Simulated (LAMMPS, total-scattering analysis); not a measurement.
**(Na0.80,Li0.20)Cl at several temperatures, unlabelled**

(Na0.80,Li0.20)Cl (Na 40.2, Li 9.8, Cl 50.0 atom %) was run from a melt by classical molecular dynamics (LAMMPS) with the Lennard-Jones and Coulomb ion parameters for SPC/E (Joung and Cheatham, J. Phys. Chem. B 112, 9020 (2008)), full charges, 1000 atoms, and sampled at 1000, 1400 and 1600 K. The totals are in Faber–Ziman form. Below 4 Å⁻¹ the partials are summed on the cell's own reciprocal vectors (from 0.18 Å⁻¹) and folded with a Gaussian of σ = 0.07 Å⁻¹; above it they are transforms of g(r) out to 16.0 Å, tapered over the last 40 %. X-rays take neutral-atom form factors, neutrons coherent lengths (Na 3.63, Li -1.93, Cl 9.5792 fm). Absorption by Li is ignored. G(r) = 4πrρ₀[g(r) − 1] carries the resolution of a Lorch-windowed transform up to 30 Å⁻¹. The patterns are simulated, not measured. These ion parameters were fitted for water; with full charges and no polarisation the melts tend to be sluggish and to freeze at too high a temperature.

neutron S(Q):

```
Q (Å⁻¹)      A      B     C
   1.00  -0.15  -0.03  0.03
   1.25  -0.03   0.12  0.20
   1.50   0.32   0.64  0.76
   1.75   1.54   1.39  1.31
   2.00   1.23   1.10  1.08
   2.25   1.07   1.02  1.02
   2.50   1.00   1.04  1.06
   2.75   1.00   1.06  1.08
   3.00   1.00   1.09  1.10
   3.25   1.12   1.09  1.07
   3.50   1.10   1.00  0.97
   3.75   0.90   0.88  0.90
   4.00   0.81   0.86  0.89
   4.25   0.87   0.91  0.94
   4.50   1.00   1.01  1.00
   4.75   1.11   1.08  1.07
   5.00   1.16   1.11  1.09
   5.25   1.10   1.07  1.07
   5.50   1.00   1.01  1.01
   5.75   0.93   0.96  0.97
   6.00   0.90   0.93  0.94
   6.25   0.92   0.95  0.95
   6.50   0.97   0.97  0.97
   6.75   1.02   1.01  1.00
   7.00   1.06   1.04  1.02
   7.25   1.06   1.04  1.04
   7.50   1.03   1.03  1.03
   7.75   1.00   1.01  1.01
   8.00   0.98   0.99  0.99
```

Maxima of the neutron G(r), r in Å (Å⁻²): A: 2.79 (0.7), 4.08 (0.8), 7.84 (0.3), 11.41 (0.2); B: 2.77 (0.5), 4.25 (0.5), 8.21 (0.2); C: 2.76 (0.4), 4.16 (0.4), 6.47 (-0.1), 8.15 (0.1).

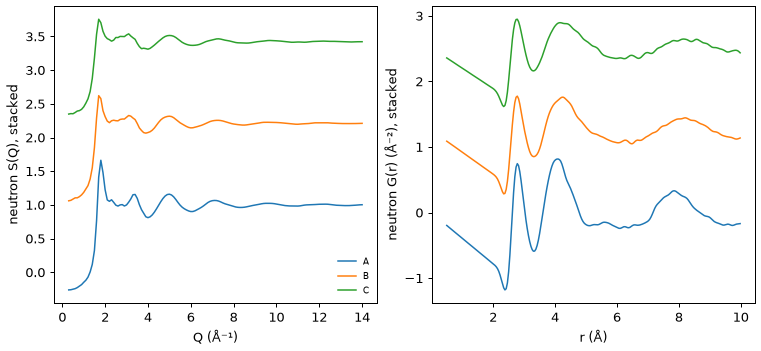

**Question.** Match A to C with the temperatures and say which state each is in.

The highest of the first maxima of G(r) sinks as thermal motion grows: A 0.82, B 0.52, C 0.44. The oscillations beyond 6 Å have r.m.s. A 0.17, B 0.11, C 0.08 Å⁻².

| pattern | T (K) | state | density (g/cm³) | largest m.s.d. (Å²) | Q6 |
| --- | --- | --- | --- | --- | --- |
| A | 1000 | liquid | 1.422 | 19.98 | 0.02 |
| B | 1400 | liquid | 1.223 | 48.65 | 0.02 |
| C | 1600 | liquid | 1.137 | 80.19 | 0.02 |

Q6 is the global bond-order parameter: in a liquid or glass it falls as one over the root of the number of bonds (a few hundredths in 600 atoms, up to 0.15 in 64), and in a crystal it lies between about 0.1 and 0.65 by structure.

Measured cost of a run of the study that this comes from (LAMMPS, dynamics of 29125 steps in all, Na201Li49Cl250, 1000 atoms): 1.8 min on 1 thread of Arm Neoverse V1, shared host.

[Logs are printed without paths, hosts, clocks, repeated set-up lines and the standing remarks that a program may print on its own settings, such as how far it seeks lower states.]
